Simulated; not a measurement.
**Single-point calculation of Ta₁₆Al**

Ta₁₆Al (slab, 17 atoms in the cell), computed with DFT PBEsol, scalar-relativistic, plane waves, PAW, no spin polarisation.

The structure derives from an entry of the Crystallography Open Database. It belongs to a series of runs on one base structure; here: Al at a hollow Ta-Ta-Ta site, density for the difference. Figures and captions count atoms from 1; the log counts them from 0 in places.

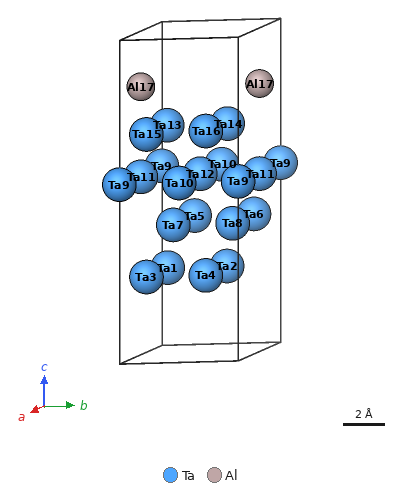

The structure (spheres-only view of the cell of the calculation, with the vacuum cut short, seen slightly off an axis; atoms are numbered from 1 in the order of the input). An atom can appear more than once, as a periodic image.

**Results in brief**

| quantity | value |
| --- | --- |
| outcome | converged |
| electrons treated | 211 |
| free energy | −157414.1229 eV |
| work function, top face | 4.29 eV |
| work function, bottom face | 4.71 eV |
| Fermi energy | 4.061 eV |
| gap on the k-point mesh | none (metallic) |
| work function (upper face) | 4.29 eV |
| largest force (length of the vector) | 0.533 eV/Å |
| hardware | 4 threads of Intel Xeon @ 2.50GHz (Skylake/Cascade Lake), 16 GiB of memory available, shared host |
| wall time | 1.9 min (CPU time 7.7 min) |
| peak memory | 2.2 GiB |

**Remarks**

Spin–orbit coupling is left out, which matters for Ta.

**Input file**
```yaml
crystal:
  lattice:
    - [5.96798124, 0.0, 0.0]
    - [-2.98399062, 5.16842336, 0.0]
    - [0.0, 0.0, 26.6692544623]
  atoms:
    - { symbol: Ta, position: [0.3333333333, 0.1666666667, 0.3187190708] }
    - { symbol: Ta, position: [0.3333333334, 0.6666666669, 0.3187190708] }
    - { symbol: Ta, position: [0.8333333331, 0.1666666667, 0.3187190708] }
    - { symbol: Ta, position: [0.8333333333, 0.6666666669, 0.3187190708] }
    - { symbol: Ta, position: [0.1666666667, 0.3333333334, 0.4100758861] }
    - { symbol: Ta, position: [0.1666666669, 0.8333333336, 0.4100758861] }
    - { symbol: Ta, position: [0.6666666666, 0.3333333334, 0.4100758861] }
    - { symbol: Ta, position: [0.6666666667, 0.8333333336, 0.4100758861] }
    - { symbol: Ta, position: [-0.0011406944, -0.0022813888, 0.4998708775] }
    - { symbol: Ta, position: [-0.0011406942, 0.5011406945, 0.4998708775] }
    - { symbol: Ta, position: [0.4999999998, 0.0, 0.4970071976] }
    - { symbol: Ta, position: [0.5022813888, 0.5011406945, 0.4998708775] }
    - { symbol: Ta, position: [0.3363391716, 0.1636608284, 0.5874770421] }
    - { symbol: Ta, position: [0.3363391718, 0.6726783435, 0.5874770421] }
    - { symbol: Ta, position: [0.8273216565, 0.1636608284, 0.5874770421] }
    - { symbol: Ta, position: [0.8333333333, 0.6666666669, 0.5911134022] }
    - { symbol: Al, position: [0.5000000002, 1.0000000003, 0.6669104331] }
basis:
  ecutwfc: 420.0
  fft_grid_basis: typed
kpoints:
  mp_grid: { grid: [6, 6, 1] }
hamiltonian:
  xc: pbesol
  pseudopotentials: { kind: paw }
scf:
  occupations: { method: gaussian, width: 0.1 }
output:
  forces: true
  eigenvalues: true
  write_density: true
  volumetric_format: npy
  bader: true
efield:
  axis: 3
  dipole_correction: true
  ramp_width: 0.04
checkpoint:
  read: start.run
  write: ck
  compress: false
  write_wavefunctions: false
  write_every: 100000
```

Command:
```bash
dft run input.yaml --threads 4 --pin off --max-ram 8847MiB --backend cpu --events-out ev --progress --plain --runs-dir out
```

**What the program printed**
```
Warning: checkpoint.read: spin treatment differs: saved collinear, current unpolarized; the saved charge density seeds this run and the saved magnetisation is not carried: this deck is unpolarised; the saved density holds an absolute magnetisation of 8.8e-4 μB; saved orbitals and DFT+U occupations are not carried; the saved PAW projector densities are carried summed over spin
Warning: checkpoint.read: the saved run's efield ramp began at efield.ramp_position = 0.980000, but the saved density leaves too little vacuum round it, so this run places its ramp from its own atoms (work_function.ramp_position in the report). The Fermi level and the eigenvalues can then be counted from another zero than the saved run's; to compare levels, type one efield.ramp_position in both inputs.
Engine: dft, x86_64-unknown-linux-gnu
Pseudopotentials: kind: paw
Pseudopotential: Ta, paw, valence charge 13, recommended cutoff 420 eV (normal), Ta.paw
Pseudopotential: Al, paw, valence charge 3, recommended cutoff 420 eV (normal), Al.paw
Functional definition: PBEsol
  exchange = pbesol_x
  correlation = pbesol_c
Crystal: 17 atoms, lattice volume = 822.615 Å³
Basis set: ecut = 420 eV, 16037 PW (Γ), exchange–correlation on 80×80×360 points (8 copies of the dense FFT grid, shifted against one another)
Bands: 127, of which v1, the nominal top of the filled ones, is band 106 counted from 1 (105 counted from 0)
Symmetry: 6 space group operations
Space group: P3m1 (ITA 156), of the structure as read, at distance tolerance 9.4e-5 Å
k-points: 7 of 36 (time reversal used)
Non-local potential: Ta, projectors of the file, l = 0: 3, l = 1: 2, l = 2: 2, l = 3: 1
Non-local potential: Al, projectors of the file, l = 0: 2, l = 1: 2, l = 2: 1
PAW form: soft (Blöchl's): semilocal exchange-correlation on the pseudo side does not see the compensation charge
PAW frozen core: Ta, regenerated for the run's functional, and the local potential with it (the file was generated under x = pbe(κ = 0.804, μ = 0.2195149727645171), c = pbe(β = 0.06672455060314922))
PAW frozen core: Al, regenerated for the run's functional, and the local potential with it (the file was generated under x = pbe(κ = 0.804, μ = 0.2195149727645171), c = pbe(β = 0.06672455060314922))
PAW one-centre angular grid: Ta, 590 points (default); XC on 64 Gauss nodes
PAW one-centre angular grid: Al, 110 points (default); XC on 64 Gauss nodes
Initial density: read from a saved state, or passed on in memory by an earlier SCF of this step, an earlier step, the calling program or the single point that the run made first
Initial wavefunctions: pseudopotential atomic-orbital guess
Functional: x = pbesol(κ = 0.804, μ = 0.12345679012345678), c = pbesol(β = 0.046)
iter 1 solved again at ethr=1.01e-6 eV; its pass at ethr=3.10e-3 eV (dr2=2.14e-3 eV) is discarded
SCF iter   1: F=—  HF=-157414.122693 eV  |F-HF|=—  |Δ(HF+E_count)|=         —  Δρ=2.17e-6  dr2=7.35e-7  ethr=1.01e-6  p=0.071 e·Å  D=1.56e-2 V/Å  ΔV_dip=-0.42 eV  dr2_dipole=3.80e-7  V_vac-E_F(+/−)=4.29/4.71 eV  ⟨swp⟩=4.1  Hψ=6696  notcnv=0
efield: sawtooth ramp at fractional position 0.9728 (placed from the atoms, in the widest stretch of the axis that holds none; the zero of the levels goes with the place), width 0.0400; the density the first Hamiltonian is built on has a dipole p = 0.071 e·Å; the dipole correction subtracts the counter field D = 1.56e-2 V/Å, which shifts the + side's vacuum level by -0.42 eV against the − side's; the planar-averaged density in the ramp window peaks in size at 7.5e-6 e/Å³
eigensolver tolerance schedule: the retry pair's looser diagonalisation over-reported the residual by 2905.63 of it (diagonalisation noise at 18.93 of the residual, at the tolerance the schedule requests for it); recorded, not acted on — ethr = c·dr2/N_el stays at c = 1.0e-1
preconditioner: auto → LDOS  [metal: Δε(μ)=0.033 eV  Ē_g=3.313 eV  σ=0.100 eV  W_gap=0.18  n_scr=138 (ndim 8)  ℏωp=11.8 eV  f_vac=0.537  D(μ)=25.10/eV (n_scr^D=174)  β→1.0]
SCF iter   2: F=—  HF=-157414.122904 eV  |F-HF|=—  |Δ(HF+E_count)|=   2.12e-4  Δρ=2.02e-6  dr2=3.10e-8  ethr=4.74e-11  p=0.071 e·Å  D=1.56e-2 V/Å  ΔV_dip=-0.42 eV  dr2_dipole=6.48e-9  V_vac-E_F(+/−)=4.29/4.71 eV  ⟨swp⟩=11.7  Hψ=5932  notcnv=0
SCF iter   3: F=-157414.122904 eV  HF=-157414.122904 eV  |F-HF|=8.73e-11  |Δ(HF+E_count)|=  2.04e-10  Δρ=5.95e-7  dr2=5.57e-9  ethr=1.47e-11  p=0.071 e·Å  D=1.56e-2 V/Å  ΔV_dip=-0.42 eV  dr2_dipole=1.84e-9  V_vac-E_F(+/−)=4.29/4.71 eV  ⟨swp⟩=3.0  Hψ=3045  notcnv=0
SCF 1 converged in 3 iterations: F = -157414.122904 eV  dr2 = 5.57e-9
  greatest PAW one-centre occupation: 1.000 electrons in one spin orbital (limit 2), on the Ta atom at site 14 (counted from 0), in its partial waves of l = 0
SCF converged after 3 iterations
Free energy (F): -157414.122904 eV
Harris-Foulkes:  -157414.122904 eV  (|F-HF|=8.73e-11)
Internal energy: -157413.997426 eV  (E = F + TS)
E sigma→0 (E₀):  -157414.060165 eV
Entropy (-TS):   -0.125478 eV (-7.381 meV/atom)
Fermi energy:    4.060648 eV
Dipole field:    D = 0.015578 V/Å  (p = 0.070816 e·Å, saw-weighted, corrected)
Work function:   Φ+ = 4.2919 eV   Φ− = 4.7073 eV
Levels:          The Fermi level and band energies are counted from a zero that moves with the ramp; work functions are not
--- Per-component energies (eV) ---
  E_band       = -4771.608908
  E_kinetic    = 5839.287921
  E_local      = -246828.251638  (includes V_loc(G=0)·N_el)
  E_nonlocal   = 282.582229
  E_hartree    = 120513.296582
  E_xc         = -3487.946444
  E_vxc        = -3259.579696  (∫ρ·V_xc dr)
  E_paw        = -132808.023262  (= ΣΔE_a)
  E_vpaw       = -1835.402107  (= ΣTr[D̂ρ^β])
  E_aug_tail   = 0.002368  (compensation charges beyond the density's cutoff)
  E_efield     = 0.000552  (sawtooth field / dipole correction)
  E_vefield    = 3.130918  (∫n·V_field dr)
  E_ewald      = 99071.616785
  E_core_change = 3.437483  (= ΣΔE_core)
  E_smearing   = -0.125478  (= −TS)
  E_closure    = -0.000000  (closes the sum)
  Σ components = -157414.122904   (vs F -157414.122904, Δ=0.00e0)
--- Forces (eV/Å), atoms counted from 1 ---
  atom   1  Ta    -0.00191453     0.00110535     0.42811911
  atom   2  Ta     0.00000000    -0.00221071     0.42811911
  atom   3  Ta     0.00191453     0.00110535     0.42811911
  atom   4  Ta     0.00000000     0.00000000     0.45524688
  atom   5  Ta    -0.00000000     0.00000000    -0.18868518
  atom   6  Ta    -0.14625421    -0.08443991    -0.50567247
  atom   7  Ta    -0.00000000     0.16887981    -0.50567247
  atom   8  Ta     0.14625421    -0.08443991    -0.50567247
  atom   9  Ta     0.00000000    -0.02367249    -0.00679383
  atom  10  Ta    -0.02050097     0.01183624    -0.00679383
  atom  11  Ta     0.00000000    -0.00000000    -0.00545792
  atom  12  Ta     0.02050097     0.01183624    -0.00679383
  atom  13  Ta    -0.01654819     0.00955410    -0.00650809
  atom  14  Ta    -0.00000000    -0.01910820    -0.00650809
  atom  15  Ta     0.01654819     0.00955410    -0.00650809
  atom  16  Ta     0.00000000     0.00000000     0.01866552
  atom  17  Al    -0.00000000    -0.00000000    -0.00717135
  max |Σ_I F_I| component: 3.21e-5 eV/Å
--- Band table (eV; the first three rows and the last of 7) ---
  k-point 0: bands = ["-63.7620", "-63.6791", "-63.6238", "-63.6139", "-63.6139", "-63.5620", "-63.5251", "-63.4966", "-63.4869", "-63.4832", "-63.4832", "-63.4672", "-63.4672", "-63.4566", "-63.4566", "-63.4049", "-30.6168", "-30.5977", "-30.5977", "-30.5897", "-30.5479", "-30.5358", "-30.5358", "-30.5000", "-30.4987", "-30.4987", "-30.4596", "-30.4596", "-30.4262", "-30.3894", "-30.2207", "-30.1470", "-30.1470", "-30.1358", "-30.0210", "-30.0190", "-30.0190", "-29.9622", "-29.9622", "-29.9517", "-29.9508", "-29.9508", "-29.9470", "-29.9010", "-29.9010", "-29.8923", "-29.8324", "-29.8324", "-29.7921", "-29.7842", "-29.7637", "-29.7637", "-29.7340", "-29.7340", "-29.7210", "-29.7210", "-29.7116", "-29.6810", "-29.6810", "-29.6525", "-29.6320", "-29.6320", "-29.5683", "-29.5683", "-3.7969", "-2.7388", "-1.5902", "-0.8310", "-0.3478", "-0.3371", "-0.3371", "-0.3038", "-0.1988", "-0.1988", "0.0906", "0.5310", "0.5310", "0.6160", "0.6160", "0.6269", "0.7543", "0.8453", "0.8453", "0.8992", "1.6763", "1.6763", "1.7952", "2.6730", "2.6874", "2.6874", "3.5051", "3.6329", "3.6865", "3.6865", "3.7511", "3.9180", "3.9180", "4.0084", "4.1916", "4.1916", "4.2538", "4.2601", "4.2601", "4.4012", "4.4012", "4.4102", "4.4267", "4.4710", "4.5196", "4.5196", "4.7235", "4.7235", "4.9188", "4.9188", "5.0347", "5.2351", "5.2351", "5.3631", "5.5758", "5.5758", "5.6035", "5.6310", "5.6310", "5.6529", "6.1175", "6.1175", "7.2037"]
  k-point 1: bands = ["-63.7615", "-63.6751", "-63.6255", "-63.6162", "-63.6139", "-63.5579", "-63.5228", "-63.4979", "-63.4877", "-63.4839", "-63.4832", "-63.4697", "-63.4672", "-63.4580", "-63.4565", "-63.4051", "-30.5987", "-30.5703", "-30.5660", "-30.5497", "-30.5232", "-30.5109", "-30.5056", "-30.4728", "-30.4727", "-30.4562", "-30.4354", "-30.4233", "-30.4053", "-30.3669", "-30.2258", "-30.1671", "-30.1566", "-30.1407", "-30.0411", "-30.0380", "-30.0314", "-29.9837", "-29.9761", "-29.9674", "-29.9605", "-29.9371", "-29.9328", "-29.9069", "-29.9035", "-29.8824", "-29.8712", "-29.8500", "-29.8035", "-29.7873", "-29.7700", "-29.7573", "-29.7563", "-29.7483", "-29.7474", "-29.7337", "-29.7331", "-29.7104", "-29.6969", "-29.6940", "-29.6426", "-29.6360", "-29.6093", "-29.5765", "-3.5566", "-2.5194", "-1.3916", "-0.6047", "-0.4459", "-0.2078", "-0.1750", "-0.1658", "-0.0999", "-0.0245", "0.1443", "0.4548", "0.6551", "0.7320", "0.8713", "0.9030", "0.9611", "1.0024", "1.0032", "1.0589", "1.7765", "1.7819", "1.8938", "2.6226", "2.6260", "2.6897", "3.3508", "3.4139", "3.5305", "3.5427", "3.6897", "3.8081", "3.8455", "3.9014", "3.9070", "3.9848", "4.0498", "4.1502", "4.2494", "4.2917", "4.3006", "4.3121", "4.4615", "4.4625", "4.4802", "4.5538", "4.6548", "4.7710", "4.8730", "4.8816", "4.9261", "4.9350", "5.1334", "5.1771", "5.2715", "5.3077", "5.3319", "5.5773", "5.6737", "5.7062", "5.9546", "5.9991", "6.7754"]
  k-point 2: bands = ["-63.7605", "-63.6643", "-63.6337", "-63.6189", "-63.6139", "-63.5473", "-63.5179", "-63.5046", "-63.4916", "-63.4833", "-63.4808", "-63.4740", "-63.4672", "-63.4621", "-63.4564", "-63.4057", "-30.5543", "-30.5015", "-30.4990", "-30.4755", "-30.4523", "-30.4471", "-30.4251", "-30.4161", "-30.4111", "-30.3803", "-30.3802", "-30.3485", "-30.3312", "-30.2988", "-30.2165", "-30.1934", "-30.1861", "-30.1548", "-30.0872", "-30.0811", "-30.0637", "-30.0335", "-30.0256", "-29.9963", "-29.9671", "-29.9572", "-29.9409", "-29.9269", "-29.9113", "-29.9034", "-29.8900", "-29.8851", "-29.8659", "-29.8504", "-29.8265", "-29.8093", "-29.8031", "-29.7895", "-29.7800", "-29.7620", "-29.7349", "-29.7342", "-29.7300", "-29.7057", "-29.6916", "-29.6647", "-29.6354", "-29.5983", "-2.8857", "-1.9423", "-1.0315", "-0.8932", "-0.3228", "-0.0390", "0.2341", "0.2346", "0.2840", "0.4034", "0.4135", "0.5996", "0.9780", "1.0132", "1.1753", "1.4011", "1.4131", "1.4486", "1.5821", "1.6282", "2.0696", "2.1195", "2.1842", "2.3877", "2.4428", "2.6631", "2.7840", "3.0202", "3.0709", "3.1257", "3.2253", "3.2726", "3.4591", "3.4635", "3.5683", "3.6747", "3.8064", "3.9071", "3.9103", "4.0344", "4.0380", "4.0586", "4.0918", "4.3138", "4.3326", "4.3821", "4.4628", "4.5223", "4.5675", "4.6501", "4.7018", "4.8230", "4.9405", "5.0354", "5.0722", "5.3544", "5.5222", "5.5870", "5.7099", "5.7774", "5.8043", "5.8651", "6.3359"]
  k-point 6: bands = ["-63.7598", "-63.6480", "-63.6373", "-63.6368", "-63.6088", "-63.5354", "-63.5112", "-63.5070", "-63.5039", "-63.4916", "-63.4773", "-63.4694", "-63.4658", "-63.4625", "-63.4616", "-63.4062", "-30.5083", "-30.4163", "-30.4134", "-30.3975", "-30.3798", "-30.3764", "-30.3688", "-30.3674", "-30.3572", "-30.3006", "-30.2863", "-30.2810", "-30.2605", "-30.2530", "-30.2361", "-30.1969", "-30.1912", "-30.1650", "-30.1650", "-30.1482", "-30.1306", "-30.0902", "-30.0785", "-30.0529", "-30.0480", "-30.0407", "-30.0256", "-29.9645", "-29.8949", "-29.8942", "-29.8930", "-29.8643", "-29.8629", "-29.8582", "-29.8554", "-29.8460", "-29.8201", "-29.8084", "-29.7971", "-29.7729", "-29.7697", "-29.7581", "-29.7526", "-29.7441", "-29.7226", "-29.6833", "-29.6547", "-29.6379", "-1.5708", "-1.3114", "-1.2997", "-1.0394", "-0.4123", "-0.4051", "-0.0615", "0.7394", "0.7722", "1.0280", "1.3758", "1.3924", "1.4652", "1.5384", "1.6326", "1.6337", "1.7643", "1.8480", "2.0083", "2.1443", "2.1937", "2.2451", "2.2663", "2.3028", "2.3568", "2.3616", "2.4390", "2.4720", "2.4858", "2.6373", "2.6658", "2.9720", "3.1024", "3.1098", "3.1561", "3.1996", "3.2012", "3.3908", "3.4148", "3.4427", "3.6248", "3.6454", "3.7535", "3.7597", "3.8887", "3.9318", "3.9400", "4.6166", "4.7021", "4.8336", "4.9144", "4.9927", "5.0158", "5.0178", "5.2045", "5.4903", "5.4910", "5.5093", "5.7624", "6.0820", "6.3260", "6.3274", "6.4601"]
--- Bader charges: 17 sites ---
  site symbol  charge [e]  shift [e]
     0     Ta     -0.1186     0.0000
     1     Ta     -0.1186     0.0000
     2     Ta     -0.1186     0.0000
     3     Ta     -0.1065     0.0000
     4     Ta      0.1122     0.0000
     5     Ta      0.1033     0.0000
     6     Ta      0.1032     0.0000
     7     Ta      0.1033     0.0000
     8     Ta      0.1262     0.0000
     9     Ta      0.1263     0.0000
    10     Ta      0.0799     0.0000
    11     Ta      0.1263     0.0000
    12     Ta     -0.1709     0.0021
    13     Ta     -0.1709     0.0021
    14     Ta     -0.1709     0.0021
    15     Ta     -0.0366     0.0000
    16     Al      0.1307     0.0062
  estimated error of the sums over rays = 5.7e-4 e
```

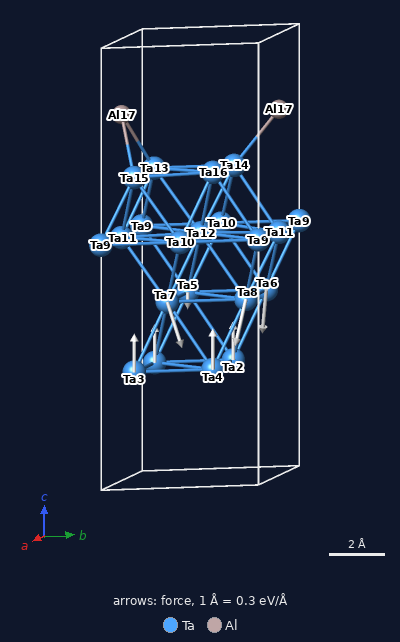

Forces on the atoms as white arrows (ball-and-stick view of the cell of the calculation, with the vacuum cut short, seen slightly off an axis; atoms are numbered from 1 in the order of the input); the smallest are left out. The largest act on Ta6, Ta7, Ta8 (0.53 eV/Å); Ta4 (0.46 eV/Å); Ta1, Ta2, Ta3 (0.43 eV/Å); Ta5 (0.19 eV/Å). The geometry is not a stationary point of this energy.

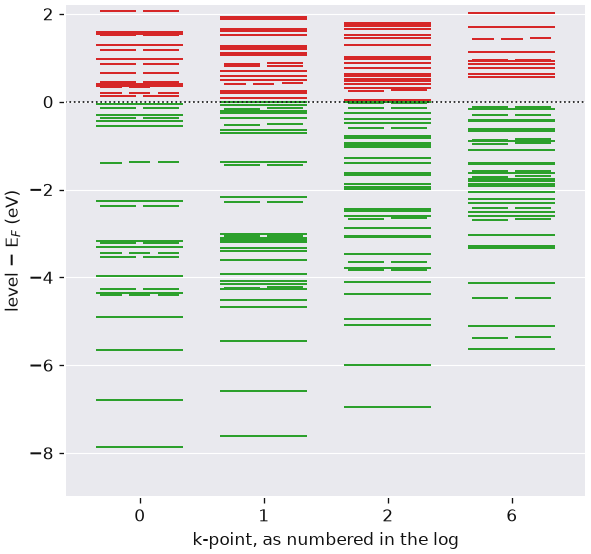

Kohn–Sham levels near the Fermi level (dotted) at the few k-points that the log prints; levels within 0.02 eV of each other stand side by side. The system is metallic on the full mesh.
